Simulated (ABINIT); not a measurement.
**Band-structure run of Hf (part 1 of 3)**

The run: band-structure run of Hf (Im-3m, 1 atom in the cell). Method and program: Kohn-Sham DFT of a periodic cell, PBEsol, JTH PAW PBE v2.0, no spin polarisation (ABINIT 10.8.3).

The structure derives from an entry of the Crystallography Open Database.

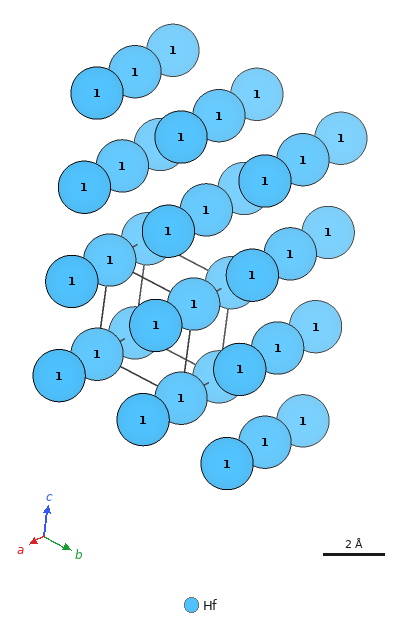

Fig. 1: The input geometry (spheres-only view of the cell of the calculation, repeated 2 × 2 × 3, seen slightly off an axis; atoms are numbered from 1 in the order of the input). An atom can appear more than once, as a periodic image.

Input:
```
# Datasets: ground state, then fixed potential
ndtset 2

# Pseudopotentials
pp_dirpath "./"
pseudos "Hf.GGA_PBE-JTH.xml"

# Structure
acell 3*1.0
rprim
    -3.4109556549     3.4109556549     3.4109556549
     3.4109556549    -3.4109556549     3.4109556549
     3.4109556549     3.4109556549    -3.4109556549
ntypat 1
znucl 72
natom 1
typat 1
xred
     0.0000000000     0.0000000000     0.0000000000

# Plane-wave basis
ecut 19.0
pawecutdg 38.0
pawxcdev 0

# Exchange and correlation
ixc -116133

# Bands and occupations
occopt 3
tsmear 0.00183747

# SCF cycle
nstep 100

# Output
iomode 3
prtwf 0
prteig 0
prtebands 0
enunit 1
prtden1 1

# Dataset 1
kptopt1 1
ngkpt1 10 10 10
nshiftk1 1
shiftk1 0.0 0.0 0.0
nband1 10
tolvrs1 1.0e-9

# Dataset 2: bands along G-H-N-G-P-H
iscf2 -2
getden2 1
nband2 16
nbdbuf2 4
tolwfr2 1.0e-11
kptopt2 -5
ndivsm2 5
prteig2 1
kptbounds2
     0.0000000000     0.0000000000     0.0000000000
     0.5000000000    -0.5000000000     0.5000000000
     0.0000000000     0.0000000000     0.5000000000
     0.0000000000     0.0000000000     0.0000000000
     0.2500000000     0.2500000000     0.2500000000
     0.5000000000    -0.5000000000     0.5000000000
```

Command:
```bash
abinit run.abi > log 2>&1
```

Log:
```
.Version 10.8.3 of ABINIT
 DATASET    1 : space group Im -3 m (#229); Bravais cI (body-center cubic)
================================================================================
 Values of the parameters that define the memory need for DATASET  1.
     intxc =       0    ionmov =       0      iscf =      17    lmnmax =      18
     lnmax =       6     mgfft =      24  mpssoang =       3    mqgrid =    3001
     natom =       1  nloc_mem =       2    nspden =       1   nspinor =       1
    nsppol =       1      nsym =      48    n1xccc =       1    ntypat =       1
    occopt =       3   xclevel =       2
       mpw =         642          nfft =       13824          nkpt =          47
 PAW method is used; the additional fine FFT grid is defined by:
   mgfftf=        36    nfftf =     46656
================================================================================
================================================================================

 DATASET    2 : space group Im -3 m (#229); Bravais cI (body-center cubic)
================================================================================
 Values of the parameters that define the memory need for DATASET  2.
     intxc =       0    ionmov =       0      iscf =      -2    lmnmax =      18
     lnmax =       6     mgfft =      24  mpssoang =       3    mqgrid =    3001
     natom =       1  nloc_mem =       2    nspden =       1   nspinor =       1
    nsppol =       1      nsym =      48    n1xccc =       1    ntypat =       1
    occopt =       3   xclevel =       2
       mpw =         664          nfft =       13824          nkpt =          30
 PAW method is used; the additional fine FFT grid is defined by:
   mgfftf=        36    nfftf =     46656
================================================================================
================================================================================

--------------------------------------------------------------------------------
------------- Echo of variables that govern the present computation ------------
--------------------------------------------------------------------------------
 -outvars: echo values of preprocessed input variables --------
            acell      1.0000000000E+00  1.0000000000E+00  1.0000000000E+00 Bohr
              amu      1.78490000E+02
             ecut      1.90000000E+01 Hartree
           enunit           1
           getden1          0
           getden2          1
             iscf1         17
             iscf2         -2
              ixc     -116133
           jdtset        1    2
           kptopt1          1
           kptopt2         -5
         kptrlatt       10    0    0      0   10    0      0    0   10
          kptrlen1     5.90794850E+01
          kptrlen2     3.00000000E+01
            natom           1
            nband1         10
            nband2         16
           nbdbuf1          0
           nbdbuf2          4
           ndtset           2
           ndivsm1          0
           ndivsm2          5
            ngfft          24      24      24
          ngfftdg          36      36      36
             nkpt1         47
             nkpt2         30
            nstep         100
             nsym          48
           ntypat           1
           occopt           3
        pawecutdg      3.80000000E+01 Hartree
         pawxcdev           0
        prtebands           0
           prteig1          0
           prteig2          1
            prtwf           0
            rprim     -3.4109556549E+00  3.4109556549E+00  3.4109556549E+00
                       3.4109556549E+00 -3.4109556549E+00  3.4109556549E+00
                       3.4109556549E+00  3.4109556549E+00 -3.4109556549E+00
           shiftk1     0.00000000E+00  0.00000000E+00  0.00000000E+00
           shiftk2     5.00000000E-01  5.00000000E-01  5.00000000E-01
          spgroup         229
           tolvrs1     1.00000000E-09
           tolvrs2     0.00000000E+00
           tolwfr1     0.00000000E+00
           tolwfr2     1.00000000E-11
           tsmear      1.83747000E-03 Hartree
            typat      1
           useylm           1
            znucl       72.00000

================================================================================

 chkinp: Checking input parameters for consistency, jdtset=   1.

 chkinp: Checking input parameters for consistency, jdtset=   2.

================================================================================
== DATASET  1 ==================================================================

--- !DatasetInfo
iteration_state: {dtset: 1, }
dimensions: {natom: 1, nkpt: 47, mband: 10, nsppol: 1, nspinor: 1, nspden: 1, mpw: 642, }
cutoff_energies: {ecut:  19.0, pawecutdg:  38.0, }
electrons: {nelect:   1.20000000E+01, charge:   0.00000000E+00, occopt:   3.00000000E+00, tsmear:   1.83747000E-03, }
meta: {optdriver: 0, ionmov: 0, optcell: 0, iscf: 17, paral_kgb: 0, }
...

 Real(R)+Recip(G) space primitive vectors, cartesian coordinates (Bohr,Bohr^-1):
 R(1)= -3.4109557  3.4109557  3.4109557  G(1)=  0.0000000  0.1465865  0.1465865
 R(2)=  3.4109557 -3.4109557  3.4109557  G(2)=  0.1465865  0.0000000  0.1465865
 R(3)=  3.4109557  3.4109557 -3.4109557  G(3)=  0.1465865  0.1465865  0.0000000
 Unit cell volume ucvol=  1.5874067E+02 bohr^3
 Angles (23,13,12)=  1.09471221E+02  1.09471221E+02  1.09471221E+02 degrees

 Coarse grid specifications (used for wave-functions):

 getcut: wavevector=  0.0000  0.0000  0.0000  ngfft=  24  24  24
         ecut(hartree)=     19.000   => boxcut(ratio)=   2.07030

 Fine grid specifications (used for densities):

 getcut: wavevector=  0.0000  0.0000  0.0000  ngfft=  36  36  36
         ecut(hartree)=     38.000   => boxcut(ratio)=   2.19588

--- Pseudopotential description ------------------------------------------------
- pspini: atom type   1  psp file is ./Hf.GGA_PBE-JTH.xml
 Pseudopotential format is: paw10
 basis_size (lnmax)=  6 (lmn_size= 18), orbitals=   0   0   1   1   2   2
 Spheres core radius: rc_sph= 2.41119446
 Shapefunction is SIN type: shapef(r)=[sin(pi*r/rshp)/(pi*r/rshp)]**2
 Radius for shape functions =  2.41119446
 Compensation charge density is not taken into account in XC energy/potential

   1.11394417E+03                                ecore*ucvol(ha*bohr**3)
--------------------------------------------------------------------------------

================================================================================

--- !BeginCycle
iteration_state: {dtset: 1, }
solver: {iscf: 17, nstep: 100, nline: 4, wfoptalg: 10, }
tolerances: {tolvrs: 1.00E-09, }
...

     iter   Etot(hartree)      deltaE(h)  residm     nres2
 ETOT  1  -49.666209059805    -4.967E+01 2.674E+00 8.700E-01
 ETOT  2  -50.080227396248    -4.140E-01 8.377E-02 2.042E-01
 ETOT  3  -50.079290441442     9.370E-04 2.150E-02 2.141E-02
 ETOT  4  -50.079296134994    -5.694E-06 3.828E-03 4.994E-04
 ETOT  5  -50.079301148760    -5.014E-06 8.986E-04 1.435E-05
 ETOT  6  -50.079301101240     4.752E-08 2.042E-03 2.691E-06
 ETOT  7  -50.079301091419     9.821E-09 4.142E-04 1.247E-07
 ETOT  8  -50.079301091602    -1.826E-10 4.217E-04 5.980E-09
 ETOT  9  -50.079301091644    -4.195E-11 1.447E-04 2.376E-09
 ETOT 10  -50.079301091633     1.056E-11 1.290E-04 2.483E-10

 At SCF step   10       nres2   =  2.48E-10 < tolvrs=  1.00E-09 =>converged.

 Cartesian components of stress tensor (hartree/bohr^3)
  sigma(1 1)=  3.05657108E-04  sigma(3 2)=  0.00000000E+00
  sigma(2 2)=  3.05657108E-04  sigma(3 1)=  0.00000000E+00
  sigma(3 3)=  3.05657108E-04  sigma(2 1)=  0.00000000E+00

--- !ResultsGS
iteration_state: {dtset: 1, }
comment   : Summary of ground state results
lattice_vectors:
- [ -3.4109557,   3.4109557,   3.4109557, ]
- [  3.4109557,  -3.4109557,   3.4109557, ]
- [  3.4109557,   3.4109557,  -3.4109557, ]
lattice_lengths: [   5.90795,    5.90795,    5.90795, ]
lattice_angles: [109.471, 109.471, 109.471, ] # degrees, (23, 13, 12)
lattice_volume:   1.5874067E+02
convergence: {deltae:  1.056E-11, res2:  2.483E-10, residm:  1.290E-04, diffor: null, }
etotal    :  -5.00793011E+01
entropy   :   0.00000000E+00
fermie    :  -7.83899737E-02
cartesian_stress_tensor: # hartree/bohr^3
- [  3.05657108E-04,   0.00000000E+00,   0.00000000E+00, ]
- [  0.00000000E+00,   3.05657108E-04,   0.00000000E+00, ]
- [  0.00000000E+00,   0.00000000E+00,   3.05657108E-04, ]
pressure_GPa:  -8.9927E+00
xred      :
- [  0.0000E+00,   0.0000E+00,   0.0000E+00, Hf]
cartesian_forces: # hartree/bohr
- [ -0.00000000E+00,  -0.00000000E+00,  -0.00000000E+00, ]
force_length_stats: {min:   0.00000000E+00, max:   0.00000000E+00, mean:   0.00000000E+00, }
...

 Integrated electronic density in atomic spheres:
 ------------------------------------------------
 Atom  Sphere_radius  Integrated_density
    1        2.41119          9.42817497

================================================================================

 ----iterations are completed or convergence reached----

 Mean square residual over all n,k,spin=   41.265E-08; max=  12.896E-05
 reduced coordinates (array xred) for    1 atoms
       0.000000000000      0.000000000000      0.000000000000
 rms dE/dt=  0.0000E+00; max dE/dt=  0.0000E+00; dE/dt below (all hartree)
    1       0.000000000000      0.000000000000      0.000000000000

 cartesian coordinates (angstrom) at end:
    1      0.00000000000000     0.00000000000000     0.00000000000000

 cartesian forces (hartree/bohr) at end:
    1     -0.00000000000000    -0.00000000000000    -0.00000000000000
 frms,max,avg= 0.0000000E+00 0.0000000E+00   0.000E+00  0.000E+00  0.000E+00 h/b

 cartesian forces (eV/Angstrom) at end:
    1     -0.00000000000000    -0.00000000000000    -0.00000000000000
 frms,max,avg= 0.0000000E+00 0.0000000E+00   0.000E+00  0.000E+00  0.000E+00 e/A
 length scales=  1.000000000000  1.000000000000  1.000000000000 bohr
              =  0.529177210544  0.529177210544  0.529177210544 angstroms
 Fermi (or HOMO) energy (eV) =  -2.13310   Average Vxc (eV)= -11.29672
 Eigenvalues (   eV  ) for nkpt=  47  k points:
 kpt#   1, nband= 10, wtk=  0.00100, kpt=  0.0000  0.0000  0.0000 (reduced coord)
 -63.81979  -32.09620  -32.09620  -32.09620   -9.01535   -0.66034   -0.66034   -0.66034
   1.99336    1.99336
 prteigrs : prtvol=0 or 1, do not print more k-points.

--- !EnergyTerms
iteration_state     : {dtset: 1, }
comment             : Components of total free energy in Hartree
kinetic             :  5.31342163273618E+00
hartree             :  6.50726079143063E+00
xc                  : -8.91347805447006E+00
Ewald energy        : -3.84092956453803E+01
psp_core            :  7.01738353218441E+00
local_psp           : -1.50053596919485E+00
PAW spherical_terms : -2.00934956787019E+01
internal            : -5.00787393913959E+01
'-kT*entropy'       : -5.59478164672753E-04
total_energy        : -5.00792988695606E+01
total_energy_eV     : -1.36272714446753E+03
...

--- !EnergyTermsDC
iteration_state     : {dtset: 1, }
comment             : '"Double-counting" decomposition of free energy'
band_energy         : -1.24023608658923E+01
Ewald energy        : -3.84092956453803E+01
psp_core            :  7.01738353218441E+00
xc_dc               : -1.15227343351172E+01
PAW spherical_terms :  5.23826570073710E+00
internal            : -5.00787416134684E+01
'-kT*entropy'       : -5.59478164672753E-04
total_energy_dc     : -5.00793010916330E+01
total_energy_dc_eV  : -1.36272720493320E+03
...

--- !EnergyTermsWithPAWCore
iteration_state     : {dtset: 1, }
comment             : 'Components of total free energy, including PAW core contributions'
Total energy        : -1.50739822320698E+04
Total energy DC     : -1.50739822342918E+04
Total energy (eV)   : -4.10183952781905E+05
Total energy DC (eV): -4.10183952842371E+05
...

 Cartesian components of stress tensor (hartree/bohr^3)
  sigma(1 1)=  3.05657108E-04  sigma(3 2)=  0.00000000E+00
  sigma(2 2)=  3.05657108E-04  sigma(3 1)=  0.00000000E+00
  sigma(3 3)=  3.05657108E-04  sigma(2 1)=  0.00000000E+00

-Cartesian components of stress tensor (GPa)         [Pressure= -8.9927E+00 GPa]
- sigma(1 1)=  8.99274260E+00  sigma(3 2)=  0.00000000E+00
- sigma(2 2)=  8.99274260E+00  sigma(3 1)=  0.00000000E+00
- sigma(3 3)=  8.99274260E+00  sigma(2 1)=  0.00000000E+00

================================================================================
== DATASET  2 ==================================================================

--- !DatasetInfo
iteration_state: {dtset: 2, }
dimensions: {natom: 1, nkpt: 30, mband: 16, nsppol: 1, nspinor: 1, nspden: 1, mpw: 664, }
cutoff_energies: {ecut:  19.0, pawecutdg:  38.0, }
electrons: {nelect:   1.20000000E+01, charge:   0.00000000E+00, occopt:   3.00000000E+00, tsmear:   1.83747000E-03, }
meta: {optdriver: 0, ionmov: 0, optcell: 0, iscf: -2, paral_kgb: 0, }
...

 mkfilename : getden/=0, take file _DEN from output of DATASET   1.

 Real(R)+Recip(G) space primitive vectors, cartesian coordinates (Bohr,Bohr^-1):
 R(1)= -3.4109557  3.4109557  3.4109557  G(1)=  0.0000000  0.1465865  0.1465865
 R(2)=  3.4109557 -3.4109557  3.4109557  G(2)=  0.1465865  0.0000000  0.1465865
 R(3)=  3.4109557  3.4109557 -3.4109557  G(3)=  0.1465865  0.1465865  0.0000000
 Unit cell volume ucvol=  1.5874067E+02 bohr^3
 Angles (23,13,12)=  1.09471221E+02  1.09471221E+02  1.09471221E+02 degrees

 Coarse grid specifications (used for wave-functions):

 getcut: wavevector=  0.0000  0.0000  0.0000  ngfft=  24  24  24
         ecut(hartree)=     19.000   => boxcut(ratio)=   2.07030

 Fine grid specifications (used for densities):

 getcut: wavevector=  0.0000  0.0000  0.0000  ngfft=  36  36  36
         ecut(hartree)=     38.000   => boxcut(ratio)=   2.19588
--------------------------------------------------------------------------------
```

Timing: the PBEsol band structure behind this needed 9.4 s of wall time on one thread of Intel Xeon 6975P-C (Granite Rapids). The host was shared, so the time is rough.
